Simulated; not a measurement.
**AlHO2: complex band structure**

How good a tunnel barrier is AlHO2, and along which direction does it leak most?

Method: PBE DFT, plane waves, PAW files, in the first sound run; inputs show where later runs differ.

## Step 1: Starting point

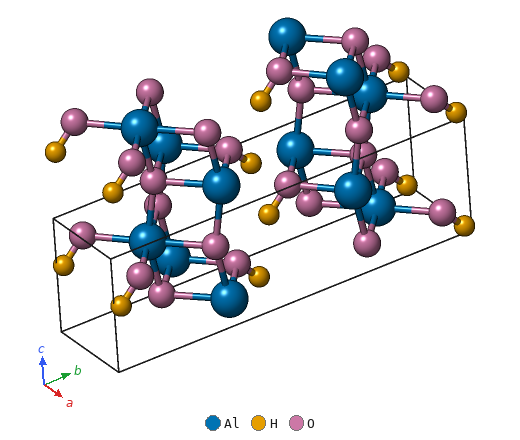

The cell as given, from a free direction (aluminium blue, hydrogen orange, oxygen pink). 1×1×2 cells are drawn. This picture shows the conventional cell, with its axes. Some periodic images of atoms are drawn too.

## Step 2: The bulk crystal and its band edges

The energy window and the wavevectors of the next steps follow from the band edges, so these are searched first, off the mesh as well.

Input file input.yaml:

```yaml
crystal:
  lattice:
    - [1.43122661, -5.97758041, 0.0]
    - [1.43122661, 5.97758041, 0.0]
    - [0.0, 0.0, 3.70066778]
  atoms:
    - { symbol: Al, position: [0.31902984, 0.68097016, 0.74877978] }
    - { symbol: Al, position: [0.68097016, 0.31902984, 0.24877978] }
    - { symbol: H, position: [0.98045756, 0.01954244, 0.56154295] }
    - { symbol: H, position: [0.01954244, 0.98045756, 0.06154295] }
    - { symbol: O, position: [0.7090599, 0.2909401, 0.74814224] }
    - { symbol: O, position: [0.2909401, 0.7090599, 0.24814224] }
    - { symbol: O, position: [0.92189033, 0.07810967, 0.75282004] }
    - { symbol: O, position: [0.07810967, 0.92189033, 0.25282004] }
kpoints:
  mp_grid: { grid: [8, 8, 6] }
  band_path: { path: [VBM, CBM], npoints: 30 }
scf:
  occupations: { method: fixed }
hamiltonian:
  xc: pbe
output:
  eigenvalues: true
```

Command:

```sh
> dft run input.yaml --threads 2 --pin off --max-ram 4096MiB --backend cpu --events-out ev --progress --plain --runs-dir out
```

Numbers of over 12 decimals in the logs are rounded to 6 here.

What it wrote:

```text
basis.fft_grid_basis auto: the FFT boxes are laid along the combinations [[1, 1, 0], [0, 1, 0], [0, 0, 1]] of the cell's own vectors, 2.862, 6.147 and 3.701 Å long. The dense box has 20×45×25 points. Along the cell's own vectors, as sized, it would have 45×45×25, 2.25 times as many. Of the 4 symmetry operations that the crystal satisfies within crystal.symmetry.tolerance (time reversal apart; of a slab, those that ke [...]
Engine: dft, aarch64-unknown-linux-gnu
Pseudopotentials: kind: paw
Pseudopotential: Al, paw, valence charge 3, recommended cutoff 420 eV (normal), Al.paw
Pseudopotential: H, paw, valence charge 1, recommended cutoff 420 eV (normal), H.paw
Pseudopotential: O, paw, valence charge 6, recommended cutoff 420 eV (normal), O.paw
Functional definition: PBE
  parameter kappa = 0.804
  parameter beta = 0.066725
  exchange = pbe_x(kappa = kappa, mu = beta*pi^2/3)
  correlation = pbe_c(beta = beta)
Crystal: 8 atoms, lattice volume = 63.320 Å³
Basis set: ecut = 420 eV, 1227 PW (Γ), FFT grids on a1+a2, a2, a3
Bands: 24, of which v1, the nominal top of the filled ones, is band 16 counted from 1 (15 counted from 0)
Symmetry: 4 space group operations
Space group: Cmc21 (ITA 36), of the structure as read, at distance tolerance 4.0e-5 Å
k-points: 84 of 384 (time reversal used)
Non-local potential: Al, projectors of the file, l = 0: 2, l = 1: 2, l = 2: 1
Non-local potential: H, projectors of the file, l = 0: 2, l = 1: 1
Non-local potential: O, projectors of the file, l = 0: 2, l = 1: 2, l = 2: 1
PAW form: soft (Blöchl's): semilocal exchange-correlation on the pseudo side does not see the compensation charge
PAW one-centre angular grid: Al, 110 points (default); XC on 64 Gauss nodes
PAW one-centre angular grid: H, 110 points (default); XC on 64 Gauss nodes
PAW one-centre angular grid: O, 110 points (default); XC on 64 Gauss nodes
Initial density: superposition of atomic densities (neutral atoms: chi_scale 0, normalization atom), corrected by the library's trained network
Initial wavefunctions: pseudopotential atomic-orbital guess
Functional: x = pbe(κ = 0.804, μ = 0.219515), c = pbe(β = 0.066725)
SCF iter   1: F=—  HF=-3384.804785 eV  |F-HF|=—  |Δ(HF+E_count)|=         —  Δρ=2.25e-3  dr2=3.53e-3  ethr=1.77e-3  ⟨swp⟩=5.1  Hψ=8652  notcnv=0  defer=475
preconditioner: auto → none  [insulator: Δε(μ)=5.499 eV  Ē_g=18.192 eV  n_scr=14 (ndim 8)  ℏωp=26.4 eV  f_vac=0.031  ε∞_Penn≈3.1]
SCF iter   2: F=—  HF=-3384.802775 eV  |F-HF|=—  |Δ(HF+E_count)|=   2.01e-3  Δρ=1.20e-3  dr2=4.11e-4  ethr=1.10e-5  ⟨swp⟩=2.5  Hψ=4148  notcnv=0  defer=504
SCF iter   3: F=—  HF=-3384.802694 eV  |F-HF|=—  |Δ(HF+E_count)|=   8.07e-5  Δρ=5.41e-4  dr2=7.04e-5  ethr=1.28e-6  ⟨swp⟩=2.0  Hψ=2973  notcnv=0  defer=504
SCF iter   4: F=—  HF=-3384.802702 eV  |F-HF|=—  |Δ(HF+E_count)|=   7.71e-6  Δρ=3.01e-4  dr2=2.67e-5  ethr=2.20e-7  ⟨swp⟩=2.0  Hψ=2874  notcnv=0  defer=440
SCF iter   5: F=—  HF=-3384.802706 eV  |F-HF|=—  |Δ(HF+E_count)|=   4.01e-6  Δρ=6.70e-5  dr2=1.13e-6  ethr=8.33e-8  ⟨swp⟩=2.0  Hψ=2729  notcnv=0  defer=496
SCF iter   6: F=-3384.802707 eV  HF=-3384.802707 eV  |F-HF|=7.55e-8  |Δ(HF+E_count)|=   1.20e-6  Δρ=1.79e-5  dr2=8.58e-8  ethr=3.13e-10  ⟨swp⟩=8.2  Hψ=10422  notcnv=0
SCF 1 converged in 6 iterations: F = -3384.802707 eV  dr2 = 8.58e-8
  greatest PAW one-centre occupation: 0.862 electrons in one spin orbital (limit 2), on the O atom at site 7 (counted from 0), in its partial waves of l = 0
NSCF: frozen V_eff on 52 k-points
NSCF: frozen V_eff on 52 k-points
[...]
SCF converged after 6 iterations
Free energy (F): -3384.802707 eV
Harris-Foulkes:  -3384.802707 eV  (|F-HF|=7.55e-8)
Internal energy: -3384.802707 eV  (E = F + TS)
E sigma→0 (E₀):  -3384.802707 eV
Fermi energy:    5.356704 eV
--- Per-component energies (eV) ---
  E_band       = -50.870337
  E_kinetic    = 797.076618
  E_local      = -1619.459866  (includes V_loc(G=0)·N_el)
  E_nonlocal   = 213.859081
  E_hartree    = 589.257892
  E_xc         = -398.555819
  E_vxc        = -465.886495  (∫ρ·V_xc dr)
  E_paw        = -1571.103749  (= ΣΔE_a)
  E_vpaw       = -154.976046  (= ΣTr[D̂ρ^β])
  E_aug_tail   = 0.007857  (compensation charges beyond the density's cutoff)
  E_ewald      = -1395.884721
  E_smearing   = -0.000000  (= −TS)
  E_closure    = -0.000000  (closes the sum)
  Σ components = -3384.802707   (vs F -3384.802707, Δ=0.00e0)
--- Band table (eV; the first three rows and the last of 84) ---
  k-point 0: bands = [... 12 lower, 4.0179, 4.6336, 4.6542, 5.3521, 10.9227, 14.5362, 14.8903, 15.5442, ... 4 higher]
  k-point 1: bands = [... 12 lower, 3.9868, 4.1594, 4.5083, 5.1454, 11.5100, 14.8734, 15.1280, 15.2915, ... 4 higher]
  k-point 2: bands = [... 12 lower, 3.9226, 4.2628, 4.3202, 4.6283, 12.7082, 14.7517, 14.9942, 15.4922, ... 4 higher]
  k-point 83: bands = [... 12 lower, 4.0878, 4.0878, 4.7693, 4.7693, 14.2023, 14.2023, 15.3932, 15.3932, ... 4 higher]
```

Wall time 27 s (2 threads of Arm Neoverse N1, shared host); peak memory 0.38 GiB.

This step gave:

```yaml
free_energy: -3384.8027 eV
fermi_energy: 5.357 eV
gap_on_the_k_mesh: 5.566 eV
gap_on_path: 5.566 eV, by band count; negative where bands overlap
direct_gap_on_path: 5.571 eV
edge_places_on_path: 0, 2.195 1/A along the path
```

The electronic bands at the labelled points (eV, zero at the Fermi level (highest filled level under fixed occupations); v1 is the highest filled band, c1 the lowest empty one):

```
point     v4     v3     v2    v1    c1    c2
  VBM  -1.64  -1.46  -1.16  0.00  6.93  7.80
  CBM  -1.34  -0.72  -0.70  0.00  5.57  9.18
```

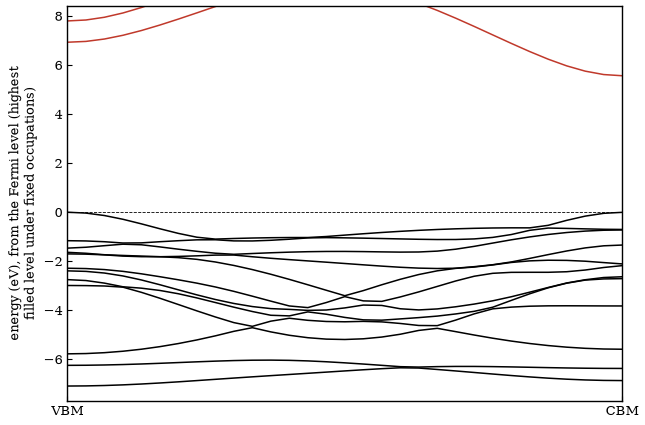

Electronic bands along the path; lines of filled and empty bands in two colours.

The searched edges give 5.57 eV, as on the mesh.

## Step 3: Decaying states in the gap

This step: PBE DFT, plane waves, PAW files; complex bands by layer matching along the plane's normal.

The same crystal is laid in a cell whose first two vectors span the (010) plane (indices of the standard conventional cell, whose axes can be ordered otherwise than in the bulk input). At fixed energy and wavevector in the plane the solver finds all kz, real and complex. A few wavevectors are listed, (0, 0) and (0.5, 0) in units of the plane's reciprocal vectors; the slowest state needn't be among them.

Input file input.yaml:

```yaml
crystal:
  lattice:
    - [3.70066778, 0.0, 0.0]
    - [0.0, 2.86245322, 0.0]
    - [0.0, 1.43122661, 5.97758041]
  atoms:
    - { symbol: Al, position: [0.74877978, 0.31902984, 0.36194032] }
    - { symbol: Al, position: [0.24877978, 0.68097016, 0.63805968] }
    - { symbol: H, position: [0.56154295, 0.98045756, 0.03908488] }
    - { symbol: H, position: [0.06154295, 0.01954244, 0.96091512] }
    - { symbol: O, position: [0.74814224, 0.7090599, 0.5818802] }
    - { symbol: O, position: [0.24814224, 0.2909401, 0.4181198] }
    - { symbol: O, position: [0.75282004, 0.92189033, 0.15621934] }
    - { symbol: O, position: [0.25282004, 0.07810967, 0.84378066] }
kpoints:
  mp_grid: { grid: [6, 8, 8] }
scf:
  occupations: { method: fixed }
hamiltonian:
  xc: pbe
output:
  eigenvalues: true
  transmission:
    leads: [[0, 0]]
    kpoints: [[0.0, 0.0], [0.5, 0.0]]
    e_range: [-1.0, 6.57]
    de: 0.13
```

What it wrote:

```text
[...]
Crystal: 8 atoms, lattice volume = 63.320 Å³
Basis set: ecut = 420 eV, 1227 PW (Γ)
Bands: 24, of which v1, the nominal top of the filled ones, is band 16 counted from 1 (15 counted from 0)
Symmetry: 4 space group operations
[...]
k-points: 84 of 384 (time reversal used)
[...]
SCF iter   1: F=—  HF=-3384.804781 eV  |F-HF|=—  |Δ(HF+E_count)|=         —  Δρ=2.25e-3  dr2=3.52e-3  ethr=1.77e-3  ⟨swp⟩=5.1  Hψ=8652  notcnv=0  defer=475
[...]
SCF iter   6: F=-3384.802707 eV  HF=-3384.802707 eV  |F-HF|=8.05e-8  |Δ(HF+E_count)|=   1.23e-6  Δρ=1.81e-5  dr2=8.70e-8  ethr=3.13e-10  ⟨swp⟩=8.2  Hψ=10461  notcnv=0
SCF 1 converged in 6 iterations: F = -3384.802707 eV  dr2 = 8.70e-8
[...]
transmission: 8 of 16 steps passed
transmission: 16 of 16 steps passed
SCF converged after 6 iterations
Free energy (F): -3384.802707 eV
[...]
Internal energy: -3384.802707 eV  (E = F + TS)
E sigma→0 (E₀):  -3384.802707 eV
Fermi energy:    5.356708 eV
[...]
--- Band table (eV; the first three rows and the last of 84) ---
  k-point 0: bands = [... 12 lower, 4.0179, 4.6336, 4.6542, 5.3521, 10.9227, 14.5362, 14.8903, 15.5442, ... 4 higher]
  k-point 1: bands = [... 12 lower, 3.9946, 4.5212, 4.5945, 5.3528, 11.0688, 14.5268, 14.6266, 15.8321, ... 4 higher]
  k-point 2: bands = [... 12 lower, 3.9273, 4.1945, 4.4790, 5.3545, 11.4561, 14.0303, 14.6964, 16.2058, ... 4 higher]
  k-point 83: bands = [... 12 lower, 3.8865, 3.8865, 4.5100, 4.5100, 14.8369, 14.8369, 16.7644, 16.7644, ... 4 higher]
--- Transmission ---
  basis      : 93 plane waves across, 8 finite elements along
  points     : 2, as listed
  energies   : 59 from -1.000000 to 6.540000 eV about the Fermi level, 0.130000 eV apart; the leads are filled to 2.782974 eV, and channels, transmission and decay are at 2.770000 eV
  crystal 0  : H2O4Al2, at the sites [0, 0], period 5.9776 Å: whole cells are its period
    offset         : up to 0.0000 Å between an atom of the period and one for which it stands
    channels       : 0.000000e0 a spin
    conductance    : none, the energies end too early or step too widely for 300 K: set another output.transmission.e_range or a lower de, or, where they end at an eighth of basis.ecutwfc, a higher one
    slowest decay  : 0.4052 /Å at (0.0000, 0.0000)
```

It took 22 s on 2 threads; peak memory 0.38 GiB.

Numbers from this step:

```yaml
level_to_which_the_leads_are_filled: 2.783 eV from the Fermi level
decay_constant_at_the_filling_level_zone_centre: 0.4052 Å⁻¹
decay_constant_at_the_filling_level_slowest_listed_point: 0.4052 Å⁻¹
```

K parallel (0, 0); values up to 1.5 1/Å, a degenerate pair printed once or twice; energies at which all values exceed this have no row. Im kz of the slowest decaying states against energy, zero at the highest filled level on the SCF mesh:

```csv
energy (eV),decay 1 (Å⁻¹),decay 2 (Å⁻¹),decay 3 (Å⁻¹),decay 4 (Å⁻¹)
-1.00,0.469,0.658,-,-
0.04,0.276,0.543,0.663,0.744
0.95,0.366,0.709,0.916,1.13
1.99,0.405,0.734,1.05,1.27
3.03,0.400,0.728,0.926,1.22
3.94,0.359,0.708,0.879,1.13
4.98,0.242,0.672,0.836,1.02
6.02,0.619,0.791,0.897,1.33
```

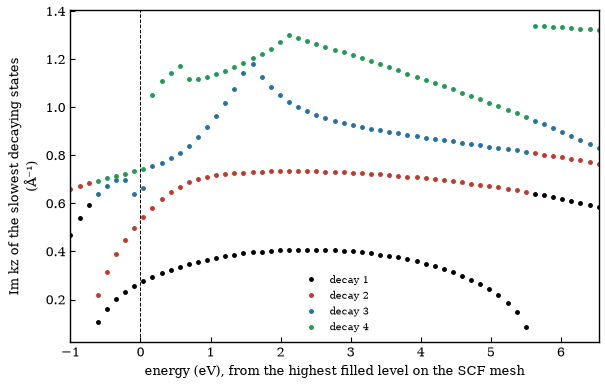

Im kz of the slowest decaying states, plotted against energy.

K parallel (0.5, 0); values up to 1.5 1/Å, a degenerate pair printed once or twice; energies at which all values exceed this have no row. Table of Im kz of the slowest decaying states by energy, zero at the highest filled level on the SCF mesh:

```csv
energy (eV),decay 1 (Å⁻¹),decay 2 (Å⁻¹),decay 3 (Å⁻¹),decay 4 (Å⁻¹)
-1.00,0.0463,0.0463,0.740,1.32
0.04,0.424,0.424,1.07,1.29
0.95,0.63,0.630,1.17,1.21
1.99,0.812,1.08,1.23,-
3.03,0.912,0.963,1.25,1.48
3.94,0.805,1.02,1.26,1.42
4.98,0.711,1.03,1.25,1.35
6.02,0.617,1.00,1.23,1.27
```

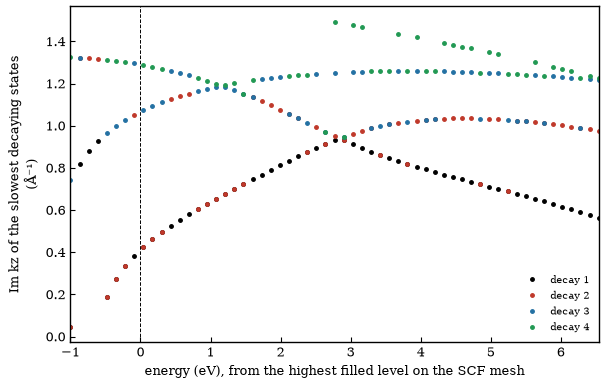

Im kz of the slowest decaying states against energy.

At the listed wavevectors the last open channel is at -0.61 eV and the next at +5.63 eV on the grid, wider than the gap, since narrow bands can fall between grid energies. At +2.77 eV, the grid energy nearest the filling level (the middle of the gap on the SCF mesh), the slowest state at the listed wavevectors decays with κ = 0.405 Å⁻¹, its amplitude falling by e over 2.5 Å. Through 1 nm of this crystal that state's transmission falls by exp(−2 × 0.405 Å⁻¹ × 10 Å) = 3.0e-4.

## Step 4: Decay over the two-dimensional zone

The listed points could miss the slowest state, so one energy near mid-gap is solved on a mesh of 16×24.

input.yaml, as its differences from that of step 3:

```diff
@@ -22,6 +22,2 @@
   eigenvalues: true
-  transmission:
-    leads: [[0, 0]]
-    kpoints: [[0.0, 0.0], [0.5, 0.0]]
-    e_range: [-1.0, 6.57]
-    de: 0.13
+  transmission: { leads: [[0, 0]], kmesh: [16, 24], e_range: [2.78, 2.79], de: 0.05 }
```

What it wrote:

```text
[...]
Crystal: 8 atoms, lattice volume = 63.320 Å³
Basis set: ecut = 420 eV, 1227 PW (Γ)
Bands: 24, of which v1, the nominal top of the filled ones, is band 16 counted from 1 (15 counted from 0)
Symmetry: 4 space group operations
[...]
k-points: 84 of 384 (time reversal used)
[...]
SCF iter   1: F=—  HF=-3384.804781 eV  |F-HF|=—  |Δ(HF+E_count)|=         —  Δρ=2.25e-3  dr2=3.52e-3  ethr=1.77e-3  ⟨swp⟩=5.1  Hψ=8652  notcnv=0  defer=475
[...]
SCF iter   6: F=-3384.802707 eV  HF=-3384.802707 eV  |F-HF|=8.05e-8  |Δ(HF+E_count)|=   1.23e-6  Δρ=1.81e-5  dr2=8.70e-8  ethr=3.13e-10  ⟨swp⟩=8.2  Hψ=10461  notcnv=0
SCF 1 converged in 6 iterations: F = -3384.802707 eV  dr2 = 8.70e-8
[...]
transmission: 96 of 936 steps passed
transmission: 192 of 936 steps passed
[...]
transmission: 936 of 936 steps passed
SCF converged after 6 iterations
Free energy (F): -3384.802707 eV
[...]
Internal energy: -3384.802707 eV  (E = F + TS)
E sigma→0 (E₀):  -3384.802707 eV
Fermi energy:    5.356708 eV
[...]
--- Band table (eV; the first three rows and the last of 84) ---
  k-point 0: bands = [... 12 lower, 4.0179, 4.6336, 4.6542, 5.3521, 10.9227, 14.5362, 14.8903, 15.5442, ... 4 higher]
  k-point 1: bands = [... 12 lower, 3.9946, 4.5212, 4.5945, 5.3528, 11.0688, 14.5268, 14.6266, 15.8321, ... 4 higher]
  k-point 2: bands = [... 12 lower, 3.9273, 4.1945, 4.4790, 5.3545, 11.4561, 14.0303, 14.6964, 16.2058, ... 4 higher]
  k-point 83: bands = [... 12 lower, 3.8865, 3.8865, 4.5100, 4.5100, 14.8369, 14.8369, 16.7644, 16.7644, ... 4 higher]
--- Transmission ---
  basis      : 93 plane waves across, 8 finite elements along
  points     : 117, standing for a mesh of 16 x 24
  energies   : 1 from 2.780000 to 2.780000 eV about the Fermi level; the leads are filled to 2.782974 eV, and channels, transmission and decay are at 2.780000 eV
  crystal 0  : H2O4Al2, at the sites [0, 0], period 5.9776 Å: whole cells are its period
[...]
channels       : 0.000000e0 a spin
    conductance    : none, crystal 0 has no channel at the energies, or these end too early or step too widely for 300 K: set another output.transmission.e_range or a lower de, or, where they end at an eighth of basis.ecutwfc, a higher one
    slowest decay  : 0.4050 /Å at (0.0000, 0.0000)
```

Wall time 51 s (2 threads); peak memory 0.38 GiB.

This step gave:

| Property | Result |
| --- | --- |
| least decay constant on the mesh | 0.405 Å⁻¹ |

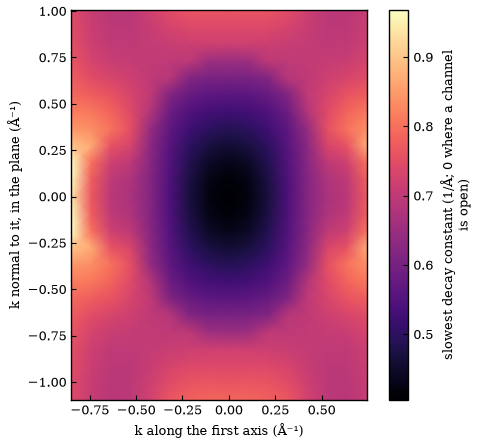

Slowest decay constant (1/Å; 0 where a channel is open) over k1 and k2. At 2.7800 eV from the Fermi level.

The least value on the mesh is 0.405 Å⁻¹ at +2.78 eV. At that energy the listed points give about 0.405 Å⁻¹ by interpolation, so the mesh holds no clearly slower state.

## Step 5: Decaying states in the gap

The same for the (100) plane, at (0, 0) and (0.5, 0), to see how the decay depends on direction.

Input file input.yaml:

```yaml
crystal:
  lattice:
    - [3.70066778, 0.0, 0.0]
    - [0.0, 11.95516082, 0.0]
    - [0.0, 5.97758041, 1.43122661]
  atoms:
    - { symbol: Al, position: [0.74877978, 0.31902984, 0.0] }
    - { symbol: Al, position: [0.24877978, 0.68097016, 0.0] }
    - { symbol: H, position: [0.56154295, 0.98045756, 0.0] }
    - { symbol: H, position: [0.06154295, 0.01954244, 0.0] }
    - { symbol: O, position: [0.74814224, 0.7090599, 0.0] }
    - { symbol: O, position: [0.24814224, 0.2909401, 0.0] }
    - { symbol: O, position: [0.75282004, 0.92189033, 0.0] }
    - { symbol: O, position: [0.25282004, 0.07810967, 0.0] }
kpoints:
  mp_grid: { grid: [6, 15, 15] }
scf:
  occupations: { method: fixed }
hamiltonian:
  xc: pbe
output:
  eigenvalues: true
  transmission:
    leads: [[0, 0]]
    kpoints: [[0.0, 0.0], [0.5, 0.0]]
    e_range: [-1.0, 6.57]
    de: 0.19
```

What it wrote:

```text
Error: lattice basis is severely non-reduced: shortest translation is 2.8625 Å, but the {-1,0,1}³ search on the as-given basis sees 3.7007 Å — symmetry detection works on the as-given basis, and so does FFT-grid sizing under basis.fft_grid_basis: typed, and both would misbehave. In the place of this lattice type its Niggli-reduced vectors on the same Cartesian axes, the atoms on those, and anew each key that counts a [...]
```

The job ended after 0.04 s (2 threads; peak memory 0.033 GiB).

The input was rejected at the start.

The program's message: “Error: lattice basis is severely non-reduced: shortest translation is 2.8625 Å, but the {-1,0,1}³ search on the as-given basis sees 3.7007 Å — symmetry detection works on the as-given basis, and so do …”

## Step 6: Decay over the two-dimensional zone

The listed points could miss the slowest state, so one energy near mid-gap is solved on a mesh of 16×24.

input.yaml, as its differences from that of step 5:

```diff
@@ -22,6 +22,2 @@
   eigenvalues: true
-  transmission:
-    leads: [[0, 0]]
-    kpoints: [[0.0, 0.0], [0.5, 0.0]]
-    e_range: [-1.0, 6.57]
-    de: 0.19
+  transmission: { leads: [[0, 0]], kmesh: [16, 24], e_range: [2.78, 2.79], de: 0.05 }
```

What it wrote:

```text
Error: lattice basis is severely non-reduced: shortest translation is 2.8625 Å, but the {-1,0,1}³ search on the as-given basis sees 3.7007 Å — symmetry detection works on the as-given basis, and so does FFT-grid sizing under basis.fft_grid_basis: typed, and both would misbehave. In the place of this lattice type its Niggli-reduced vectors on the same Cartesian axes, the atoms on those, and anew each key that counts a [...]
```

Run time: 0.11 s. Hardware: 2 threads; peak memory 0.033 GiB.

The input was rejected at the start.

The program's message: “Error: lattice basis is severely non-reduced: shortest translation is 2.8625 Å, but the {-1,0,1}³ search on the as-given basis sees 3.7007 Å — symmetry detection works on the as-given basis, and so do …”

[end of part 1 of 2]

[Logs are printed without paths, hosts, clocks, repeated set-up lines and the standing remarks that a program may print on its own settings, such as how far it seeks lower states.]

[Hosts, paths, dates, database ids (printed as entryN), source tags and the programs' standing remarks are cut or masked in the printed files.]
